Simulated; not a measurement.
# C₈H₁₀O₂S: a spread of methods and bases

Aim: run C₈H₁₀O₂S under a spread of inputs, and see what each costs and gives.

The runs use an electronic-structure code, Gaussian basis; the settings change from run to run.

## Step 1: The molecule

An earlier PBE0-D4 in a triple-zeta def2 set relaxation fixed the geometry.

21 atoms, charge 0, spin multiplicity 1.

Atoms are counted from 1 here; the program's logs count them from 0.

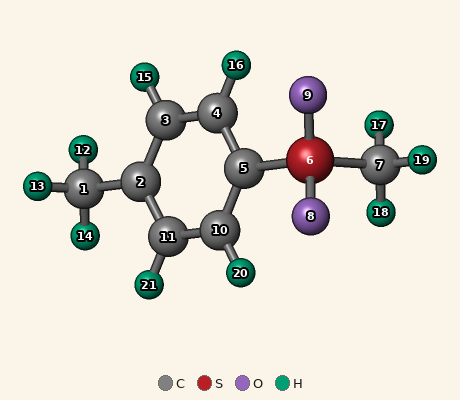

The structure; carbon grey, sulfur red, oxygen purple, hydrogen teal; atoms are numbered from 1 in the order of the file.

Coordinates:

| atom | x (Å) | y (Å) | z (Å) |
| --- | --- | --- | --- |
| C1 | 2.6137 | -2.1469 | -0.8611 |
| C2 | 1.5721 | -1.1482 | -0.4641 |
| C3 | 1.1107 | -1.0850 | 0.8490 |
| C4 | 0.1720 | -0.1432 | 1.2316 |
| C5 | -0.3170 | 0.7472 | 0.2876 |
| S6 | -1.5210 | 1.9467 | 0.7635 |
| C7 | -3.0637 | 1.1218 | 0.4844 |
| O8 | -1.4465 | 3.0468 | -0.1588 |
| O9 | -1.3990 | 2.1671 | 2.1787 |
| C10 | 0.1288 | 0.7087 | -1.0249 |
| C11 | 1.0679 | -0.2391 | -1.3916 |
| H12 | 2.5496 | -3.0521 | -0.2551 |
| H13 | 3.6165 | -1.7307 | -0.7233 |
| H14 | 2.5177 | -2.4269 | -1.9113 |
| H15 | 1.4993 | -1.7813 | 1.5845 |
| H16 | -0.1712 | -0.0787 | 2.2571 |
| H17 | -3.1158 | 0.2335 | 1.1120 |
| H18 | -3.1498 | 0.8663 | -0.5705 |
| H19 | -3.8391 | 1.8346 | 0.7682 |
| H20 | -0.2478 | 1.4303 | -1.7398 |
| H21 | 1.4228 | -0.2709 | -2.4162 |

## Step 2: HSE06/def2-mTZVP

This run has coordinates scaled by 1.25, D3(BJ) with three-body dispersion, the search for lower states set to full.

Input file in.yaml:

```yaml
crystal:
  periodic: [false, false, false]
  atoms:
    - {symbol: C, position_ang: [3.267157, -2.683604, -1.076368]}
    - {symbol: C, position_ang: [1.965087, -1.435210, -0.580089]}
    - {symbol: C, position_ang: [1.388393, -1.356265, 1.061210]}
    - {symbol: C, position_ang: [0.214976, -0.179056, 1.539519]}
    - {symbol: C, position_ang: [-0.396261, 0.933981, 0.359535]}
    - {symbol: S, position_ang: [-1.901274, 2.433417, 0.954425]}
    - {symbol: C, position_ang: [-3.829594, 1.402264, 0.605554]}
    - {symbol: O, position_ang: [-1.808088, 3.808443, -0.198455]}
    - {symbol: O, position_ang: [-1.748761, 2.708835, 2.723433]}
    - {symbol: C, position_ang: [0.160963, 0.885834, -1.281182]}
    - {symbol: C, position_ang: [1.334836, -0.298881, -1.739474]}
    - {symbol: H, position_ang: [3.187012, -3.815068, -0.318926]}
    - {symbol: H, position_ang: [4.520592, -2.163347, -0.904159]}
    - {symbol: H, position_ang: [3.147084, -3.033643, -2.389150]}
    - {symbol: H, position_ang: [1.874104, -2.226668, 1.980612]}
    - {symbol: H, position_ang: [-0.213999, -0.098317, 2.821386]}
    - {symbol: H, position_ang: [-3.894768, 0.291883, 1.390048]}
    - {symbol: H, position_ang: [-3.937270, 1.082922, -0.713179]}
    - {symbol: H, position_ang: [-4.798921, 2.293261, 0.960267]}
    - {symbol: H, position_ang: [-0.309730, 1.787880, -2.174752]}
    - {symbol: H, position_ang: [1.778478, -0.338662, -3.020263]}
basis:
  gaussian: {orbitals: def2-mTZVP}
hamiltonian: {xc: {name: HSE06}, dispersion: d3bjatm}
scf: {lower_state_search: full}
output: {forces: true}
```

Started as:

```bash
> dft run in.yaml --threads 4 --pin off --events-out ev --progress --plain --max-ram 66560MiB --backend cpu
```

Log, cut to the lines that bear on the results:

```text
Functional definition: HSE06
  name "HSE06"
  cite "Heyd, Scuseria & Ernzerhof, J. Chem. Phys. 118, 8207 (2003) doi:10.1063/1.1564060"
  cite "Krukau, Vydrov, Izmaylov & Scuseria, J. Chem. Phys. 125, 224106 (2006) doi:10.1063/1.2404663"
  cite "Heyd & Scuseria, J. Chem. Phys. 120, 7274 (2004) doi:10.1063/1.1668634"
  cite "Ernzerhof & Perdew, J. Chem. Phys. 109, 3313 (1998) doi:10.1063/1.476928"
  cite "Perdew, Burke & Ernzerhof, Phys. Rev. Lett. 77, 3865 (1996) doi:10.1103/PhysRevLett.77.3865"
  parent pbe
[...]
  # The whole range is PBE's own exchange, as in plane waves. The composition of these papers is wPBEh.
[...]
2372 factors; integrals over basis functions are off by at most 1.1e-3 eV
232 factors; integrals over basis functions are off by at most 3.1e-7 eV
[...]
mean field -23346.89211555 eV, -857.9824601546 hartree, gradient 5.8e-5 eV, S^2 0.000000; 2 other end points of the search recorded, 0 dependent functions left out
[...]
reference -23346.89217905 eV, -857.9824624880 hartree; 45, 45 occupied and 207, 207 virtual orbitals, 2372 factors
Total energy: -23347.28657005 eV, -857.9969560900 hartree
Atom 0 at     3.267157    -2.683604    -1.076368 Å, force     0.559748    -0.276921    -0.115398 eV/Å
Atom 1 at     1.965087    -1.435210    -0.580089 Å, force    -1.690081     1.810586     0.715631 eV/Å
Atom 2 at     1.388393    -1.356265     1.061210 Å, force    -0.782132     1.530041    -1.640847 eV/Å
[...]
Atom 5 at    -1.901274     2.433417     0.954425 Å, force     0.463392     2.762457     1.030451 eV/Å
Atom 6 at    -3.829594     1.402264     0.605554 Å, force    -1.907726    -0.699172    -0.224445 eV/Å
Atom 7 at    -1.808088     3.808443    -0.198455 Å, force    -0.361269    -5.301767     4.302918 eV/Å
Atom 8 at    -1.748761     2.708835     2.723433 Å, force    -0.585344    -1.155717    -6.714147 eV/Å
Atom 9 at     0.160963     0.885834    -1.281182 Å, force     0.785118    -1.366576     1.552879 eV/Å
Atom 10 at     1.334836    -0.298881    -1.739474 Å, force    -0.707448     0.053793     2.267556 eV/Å
Atom 11 at     3.187012    -3.815068    -0.318926 Å, force     0.074762     3.908549    -2.474087 eV/Å
Atom 12 at     4.520592    -2.163347    -0.904159 Å, force    -4.291445    -1.580049    -0.513675 eV/Å
Atom 13 at     3.147084    -3.033643    -2.389150 Å, force     0.208089     1.300648     4.434882 eV/Å
Atom 14 at     1.874104    -2.226668     1.980612 Å, force    -1.715337     3.054712    -3.176270 eV/Å
Atom 15 at    -0.213999    -0.098317     2.821386 Å, force     1.491232    -0.227033    -4.510901 eV/Å
Atom 16 at    -3.894768     0.291883     1.390048 Å, force     0.509678     3.825179    -2.569480 eV/Å
Atom 17 at    -3.937270     1.082922    -0.713179 Å, force     0.651202     1.191578     4.432893 eV/Å
Atom 18 at    -4.798921     2.293261     0.960267 Å, force     3.491595    -2.856437    -1.144935 eV/Å
Atom 19 at    -0.309730     1.787880    -2.174752 Å, force     1.638596    -3.131727     3.182918 eV/Å
Atom 20 at     1.778478    -0.338662    -3.020263 Å, force    -1.569449     0.172846     4.457514 eV/Å
Dipole moment:     0.053287    -1.407181    -0.530784 e Å
```

Run time: 20 s. Hardware: 4 threads of AMD EPYC 7R13, shared host; peak memory 1.1 GiB.

Largest force 6.838 eV/Å, dipole 7.23 D.

## Step 3: PBE/def2-TZVPP

This run has finite nuclei, D3(BJ) dispersion.

Input file in.yaml:

```yaml
crystal:
  periodic: [false, false, false]
  atoms:
    - {symbol: C, position_ang: [2.613725, -2.146883, -0.861094]}
    - {symbol: C, position_ang: [1.572069, -1.148168, -0.464072]}
    - {symbol: C, position_ang: [1.110714, -1.085012, 0.848968]}
    - {symbol: C, position_ang: [0.171981, -0.143245, 1.231615]}
    - {symbol: C, position_ang: [-0.317009, 0.747184, 0.287628]}
    - {symbol: S, position_ang: [-1.521019, 1.946734, 0.763540]}
    - {symbol: C, position_ang: [-3.063676, 1.121811, 0.484443]}
    - {symbol: O, position_ang: [-1.446471, 3.046754, -0.158764]}
    - {symbol: O, position_ang: [-1.399009, 2.167068, 2.178746]}
    - {symbol: C, position_ang: [0.128771, 0.708667, -1.024945]}
    - {symbol: C, position_ang: [1.067869, -0.239105, -1.391579]}
    - {symbol: H, position_ang: [2.549609, -3.052054, -0.255141]}
    - {symbol: H, position_ang: [3.616473, -1.730677, -0.723327]}
    - {symbol: H, position_ang: [2.517667, -2.426915, -1.911320]}
    - {symbol: H, position_ang: [1.499283, -1.781335, 1.584490]}
    - {symbol: H, position_ang: [-0.171199, -0.078653, 2.257109]}
    - {symbol: H, position_ang: [-3.115814, 0.233507, 1.112038]}
    - {symbol: H, position_ang: [-3.149816, 0.866337, -0.570543]}
    - {symbol: H, position_ang: [-3.839137, 1.834609, 0.768213]}
    - {symbol: H, position_ang: [-0.247784, 1.430304, -1.739802]}
    - {symbol: H, position_ang: [1.422782, -0.270929, -2.416210]}
basis:
  gaussian: {orbitals: def2-TZVPP, nuclear_model: gaussian}
hamiltonian: {xc: {name: PBE}, dispersion: d3bj}
output: {forces: true}
```

Started as:

```bash
> dft run in.yaml --threads 4 --pin off --events-out ev --progress --plain --max-ram 66560MiB --backend cuda --devices 0, --max-vram 37GiB
```

Log, cut to the lines that bear on the results:

```text
Functional definition: PBE
  name "PBE"
  cite "Perdew, Burke & Ernzerhof, Phys. Rev. Lett. 77, 3865 (1996) doi:10.1103/PhysRevLett.77.3865"
  parent pbe
[...]
2616 factors; their error is unknown
[...]
mean field -23373.60955863 eV, -858.9643080780 hartree, gradient 5.9e-5 eV, S^2 0.000000; 0 other end points of the search recorded, 0 dependent functions left out
[...]
reference -23373.60961497 eV, -858.9643101486 hartree; 45, 45 occupied and 447, 447 virtual orbitals, 2616 factors
Total energy: -23374.28797892 eV, -858.9892395639 hartree
Atom 0 at     2.613725    -2.146883    -0.861094 Å, force    -0.027102    -0.004863    -0.001141 eV/Å
Atom 1 at     1.572069    -1.148168    -0.464072 Å, force     0.186961    -0.196443    -0.077716 eV/Å
Atom 2 at     1.110714    -1.085012     0.848968 Å, force     0.075274    -0.135426     0.163211 eV/Å
[...]
Atom 11 at     2.549609    -3.052054    -0.255141 Å, force     0.003877    -0.182354     0.121227 eV/Å
Atom 12 at     3.616473    -1.730677    -0.723327 Å, force     0.208195     0.067125     0.021293 eV/Å
Atom 13 at     2.517667    -2.426915    -1.911320 Å, force    -0.002416    -0.056840    -0.211588 eV/Å
Atom 14 at     1.499283    -1.781335     1.584490 Å, force     0.086830    -0.156645     0.157879 eV/Å
Atom 15 at    -0.171199    -0.078653     2.257109 Å, force    -0.079897     0.015048     0.219959 eV/Å
Atom 16 at    -3.115814     0.233507     1.112038 Å, force    -0.030182    -0.184691     0.114903 eV/Å
Atom 17 at    -3.149816     0.866337    -0.570543 Å, force    -0.036669    -0.063501    -0.206910 eV/Å
Atom 18 at    -3.839137     1.834609     0.768213 Å, force    -0.158415     0.131546     0.052685 eV/Å
Atom 19 at    -0.247784     1.430304    -1.739802 Å, force    -0.087231     0.155465    -0.152347 eV/Å
Atom 20 at     1.422782    -0.270929    -2.416210 Å, force     0.079443    -0.012003    -0.224826 eV/Å
Dipole moment:     0.104842    -0.983662    -0.372367 e Å
```

It took 8.5 s on 1 × H100 (card shared with other runs) with 4 threads of AMD EPYC 7R13, shared host; peak host memory 1 GiB.

Largest force 1.256 eV/Å, dipole 5.08 D.

## Step 4: PBE0-DH/pcseg-2

Set apart from the defaults: a point charge of 2.00 e beside it, high accuracy.

Changes to in.yaml since step 3:

```diff
@@ -25,4 +25,4 @@
 basis:
-  gaussian: {orbitals: def2-TZVPP, nuclear_model: gaussian}
-hamiltonian: {xc: {name: PBE}, dispersion: d3bj}
-output: {forces: true}
+  gaussian: {orbitals: pcseg-2, point_charges: [{charge: 2.00, position_ang: [6.770, -0.071, -0.630]}]}
+hamiltonian: {xc: {name: PBE0-DH}}
+accuracy: high
```

Launched as before.

Log, cut to the lines that bear on the results:

```text
Functional definition: PBE0-DH
  name "PBE0-DH"
  cite "Brémond & Adamo, J. Chem. Phys. 135, 024106 (2011) doi:10.1063/1.3604569"
  cite "Perdew, Burke & Ernzerhof, Phys. Rev. Lett. 77, 3865 (1996) doi:10.1103/PhysRevLett.77.3865"
[...]
8910 factors; integrals over basis functions are off by at most 9.9e-8 eV
[...]
mean field -23366.54337137 eV, -858.7046304858 hartree, gradient 3.8e-8 eV, S^2 0.000000; 0 other end points of the search recorded, 0 dependent functions left out
15 core orbitals not correlated: weight in the atoms' cores, before any rotation towards them, 1.000 or more for the frozen orbitals, at most 0.000 for the correlated occupied ones
reference -23366.54337456 eV, -858.7046306032 hartree; 30, 30 occupied and 429, 429 virtual orbitals, 8910 factors
second order -64.70938495 eV of doubles, -0.00000000 eV of singles
Total energy: -23374.63204768 eV, -859.0018838577 hartree
```

Wall time 22 s (1 × H100 (card shared with other runs) with 4 threads of AMD EPYC 7R13, shared host); peak host memory 7.1 GiB.

## Step 5: r2SCANh/STO-3G

Options: D3(BJ) with three-body dispersion, high accuracy.

Changes to in.yaml since step 4:

```diff
@@ -25,4 +25,5 @@
 basis:
-  gaussian: {orbitals: pcseg-2, point_charges: [{charge: 2.00, position_ang: [6.770, -0.071, -0.630]}]}
-hamiltonian: {xc: {name: PBE0-DH}}
+  gaussian: {orbitals: STO-3G}
+hamiltonian: {xc: {name: r2SCANh}, dispersion: d3bjatm}
 accuracy: high
+output: {forces: true}
```

Started as:

```bash
> dft run in.yaml --threads 4 --pin off --events-out ev --progress --plain --max-ram 66560MiB --backend cpu
```

Log, cut to the lines that bear on the results:

```text
Functional definition: r2SCANh
  name "r2SCANh"
  cite "Bursch, Neugebauer, Ehlert & Grimme, J. Chem. Phys. 156, 134105 (2022) doi:10.1063/5.0086040"
  cite "Furness, Kaplan, Ning, Perdew & Sun, J. Phys. Chem. Lett. 11, 8208 (2020) doi:10.1021/acs.jpclett.0c02405"
  cite "Furness, Kaplan, Ning, Perdew & Sun, J. Phys. Chem. Lett. 11, 9248 (2020) doi:10.1021/acs.jpclett.0c03077"
  parent r2scan
[...]
1668 factors; integrals over basis functions are off by at most 2.5e-8 eV
[...]
mean field -23093.58145370 eV, -848.6734650316 hartree, gradient 3.5e-8 eV, S^2 0.000000; 0 other end points of the search recorded, 0 dependent functions left out
[...]
reference -23093.58145431 eV, -848.6734650541 hartree; 45, 45 occupied and 24, 24 virtual orbitals, 1668 factors
Total energy: -23093.79552455 eV, -848.6813319903 hartree
[...]
Atom 11 at     2.549609    -3.052054    -0.255141 Å, force    -0.040475    -0.172564     0.158354 eV/Å
Atom 12 at     3.616473    -1.730677    -0.723327 Å, force     0.239202     0.106277     0.035454 eV/Å
Atom 13 at     2.517667    -2.426915    -1.911320 Å, force    -0.047803    -0.025579    -0.231510 eV/Å
Atom 14 at     1.499283    -1.781335     1.584490 Å, force     0.182870    -0.317822     0.278847 eV/Å
Atom 15 at    -0.171199    -0.078653     2.257109 Å, force    -0.256960     0.060555     0.578513 eV/Å
Atom 16 at    -3.115814     0.233507     1.112038 Å, force    -0.200333    -0.201298    -0.003494 eV/Å
Atom 17 at    -3.149816     0.866337    -0.570543 Å, force    -0.202821    -0.156333    -0.122825 eV/Å
Atom 18 at    -3.839137     1.834609     0.768213 Å, force    -0.200125    -0.105506    -0.035680 eV/Å
Atom 19 at    -0.247784     1.430304    -1.739802 Å, force    -0.276012     0.424846    -0.385247 eV/Å
Atom 20 at     1.422782    -0.270929    -2.416210 Å, force     0.169327    -0.051816    -0.425249 eV/Å
Dipole moment:     0.019118    -0.709814    -0.267563 e Å
```

Run time: 9.1 s. Hardware: 4 threads of AMD EPYC 7R13, shared host; peak memory 0.46 GiB.

Largest force 10.881 eV/Å, dipole 3.64 D.

## Step 6: wB97X/aug-pcseg-2

Options: density fitting with cc-pVTZ-jkfit, the search for lower states set to full.

Changes to in.yaml since step 5:

```diff
@@ -25,5 +25,5 @@
 basis:
-  gaussian: {orbitals: STO-3G}
-hamiltonian: {xc: {name: r2SCANh}, dispersion: d3bjatm}
-accuracy: high
+  gaussian: {orbitals: aug-pcseg-2, fitting: {mean_field: cc-pVTZ-jkfit}}
+hamiltonian: {xc: {name: wB97X}}
+scf: {lower_state_search: full}
 output: {forces: true}
```

Started as:

```bash
> dft run in.yaml --threads 4 --pin off --events-out ev --progress --plain --max-ram 66560MiB --backend cuda --devices 0, --max-vram 37GiB
```

Log, cut to the lines that bear on the results:

```text
Functional definition: wB97X
  name "wB97X"
  cite "Chai & Head-Gordon, J. Chem. Phys. 128, 084106 (2008) doi:10.1063/1.2834918"
  cite "Becke, J. Chem. Phys. 107, 8554 (1997) doi:10.1063/1.475007"
[...]
  # The coefficients of nought are those of the uniform gas.
[...]
      + exact_x_lr(omega)
[...]
      + integral(e_c_pw_opposite_spin*poly(b97_u_opposite, 1, cos1, cos2, cos3, cos4))
1211 factors; integrals over basis functions are off by at most 8.7e-1 eV
1211 factors; integrals over basis functions are off by at most 4.9e-3 eV
[...]
mean field -23390.06626291 eV, -859.5690808055 hartree, gradient 7.5e-5 eV, S^2 0.000000; 0 other end points of the search recorded, 5 dependent functions left out
[...]
reference -23390.06618320 eV, -859.5690778765 hartree; 45, 45 occupied and 690, 690 virtual orbitals, 1211 factors
Total energy: -23390.06618320 eV, -859.5690778765 hartree
[...]
Atom 11 at     2.549609    -3.052054    -0.255141 Å, force    -0.000157     0.056271    -0.045788 eV/Å
Atom 12 at     3.616473    -1.730677    -0.723327 Å, force    -0.090590    -0.031181    -0.010051 eV/Å
Atom 13 at     2.517667    -2.426915    -1.911320 Å, force     0.002230     0.011908     0.071448 eV/Å
Atom 14 at     1.499283    -1.781335     1.584490 Å, force    -0.021089     0.033384    -0.037590 eV/Å
Atom 15 at    -0.171199    -0.078653     2.257109 Å, force     0.019257    -0.007012    -0.040835 eV/Å
Atom 16 at    -3.115814     0.233507     1.112038 Å, force     0.011259     0.059198    -0.038258 eV/Å
Atom 17 at    -3.149816     0.866337    -0.570543 Å, force     0.013390     0.019606     0.067417 eV/Å
Atom 18 at    -3.839137     1.834609     0.768213 Å, force     0.049890    -0.058940    -0.023162 eV/Å
Atom 19 at    -0.247784     1.430304    -1.739802 Å, force     0.020368    -0.032171     0.025364 eV/Å
Atom 20 at     1.422782    -0.270929    -2.416210 Å, force    -0.019470     0.000134     0.050920 eV/Å
Dipole moment:     0.094083    -1.063009    -0.402013 e Å
```

It took 13 s on 1 × H100 (card shared with other runs) with 4 threads of AMD EPYC 7R13, shared host; peak host memory 1.4 GiB.

Largest force 0.263 eV/Å, dipole 5.48 D.

## Step 7: r2SCANh/def2-SVP

Set apart from the defaults: atoms shaken by 0.15 Å.

Input file in.yaml:

```yaml
crystal:
  periodic: [false, false, false]
  atoms:
    - {symbol: C, position_ang: [2.498548, -2.320053, -0.877340]}
    - {symbol: C, position_ang: [1.475855, -1.101908, -0.159434]}
    - {symbol: C, position_ang: [0.845339, -0.917836, 0.973047]}
    - {symbol: C, position_ang: [0.243060, 0.008527, 1.193843]}
    - {symbol: C, position_ang: [-0.228389, 0.844582, 0.274526]}
    - {symbol: S, position_ang: [-1.445095, 1.802200, 0.864214]}
    - {symbol: C, position_ang: [-3.112745, 1.088679, 0.729451]}
    - {symbol: O, position_ang: [-1.287165, 3.121825, 0.109409]}
    - {symbol: O, position_ang: [-1.476426, 2.448292, 2.372814]}
    - {symbol: C, position_ang: [0.078329, 0.678901, -0.662494]}
    - {symbol: C, position_ang: [0.993438, -0.360474, -1.299605]}
    - {symbol: H, position_ang: [2.552897, -3.121891, -0.123119]}
    - {symbol: H, position_ang: [3.475803, -1.682507, -0.760703]}
    - {symbol: H, position_ang: [2.431979, -2.695931, -1.602155]}
    - {symbol: H, position_ang: [1.791619, -1.755542, 1.524413]}
    - {symbol: H, position_ang: [-0.329177, 0.022535, 2.219917]}
    - {symbol: H, position_ang: [-3.198696, 0.139127, 1.360152]}
    - {symbol: H, position_ang: [-3.012960, 0.946394, -0.567400]}
    - {symbol: H, position_ang: [-3.881179, 1.955908, 0.649032]}
    - {symbol: H, position_ang: [-0.381893, 1.157284, -1.807207]}
    - {symbol: H, position_ang: [1.303135, -0.460113, -2.440652]}
basis:
  gaussian: {orbitals: def2-SVP}
hamiltonian: {xc: {name: r2SCANh}}
output: {forces: true}
```

Started as:

```bash
> dft run in.yaml --threads 4 --pin off --events-out ev --progress --plain --max-ram 66560MiB --backend cpu
```

Log, cut to the lines that bear on the results:

```text
Functional definition: r2SCANh
  name "r2SCANh"
  cite "Bursch, Neugebauer, Ehlert & Grimme, J. Chem. Phys. 156, 134105 (2022) doi:10.1063/5.0086040"
  cite "Furness, Kaplan, Ning, Perdew & Sun, J. Phys. Chem. Lett. 11, 8208 (2020) doi:10.1021/acs.jpclett.0c02405"
  cite "Furness, Kaplan, Ning, Perdew & Sun, J. Phys. Chem. Lett. 11, 9248 (2020) doi:10.1021/acs.jpclett.0c03077"
  parent r2scan
[...]
2097 factors; integrals over basis functions are off by at most 1.4e-3 eV
[...]
mean field -23343.80682724 eV, -857.8690779005 hartree, gradient 7.5e-5 eV, S^2 0.000000; 0 other end points of the search recorded, 0 dependent functions left out
[...]
reference -23343.80683832 eV, -857.8690783076 hartree; 45, 45 occupied and 163, 163 virtual orbitals, 2097 factors
Total energy: -23343.80683832 eV, -857.8690783076 hartree
[...]
Atom 11 at     2.552897    -3.121891    -0.123119 Å, force     0.302179     0.047339     0.118548 eV/Å
Atom 12 at     3.475803    -1.682507    -0.760703 Å, force    -1.318432    -1.688526    -0.579215 eV/Å
Atom 13 at     2.431979    -2.695931    -1.602155 Å, force    -3.042801    -9.084894   -20.575948 eV/Å
Atom 14 at     1.791619    -1.755542     1.524413 Å, force    -3.856043     2.021322     0.856431 eV/Å
Atom 15 at    -0.329177     0.022535     2.219917 Å, force     1.302765     0.735135    -1.173471 eV/Å
Atom 16 at    -3.198696     0.139127     1.360152 Å, force    -0.405893     1.353677    -0.941710 eV/Å
Atom 17 at    -3.012960     0.946394    -0.567400 Å, force    -0.679878    -0.685789     3.569760 eV/Å
Atom 18 at    -3.881179     1.955908     0.649032 Å, force     1.386623    -1.345609     1.278505 eV/Å
Atom 19 at    -0.381893     1.157284    -1.807207 Å, force     0.677381    -0.247640     3.676864 eV/Å
Atom 20 at     1.303135    -0.460113    -2.440652 Å, force    -0.840947     0.463997     2.731118 eV/Å
Dipole moment:     0.078596    -1.413479    -0.698640 e Å
```

Run time: 9 s. Hardware: 4 threads of AMD EPYC 7R13, shared host; peak memory 0.77 GiB.

Largest force 64.012 eV/Å, dipole 7.58 D.

[end of part 1 of 2]
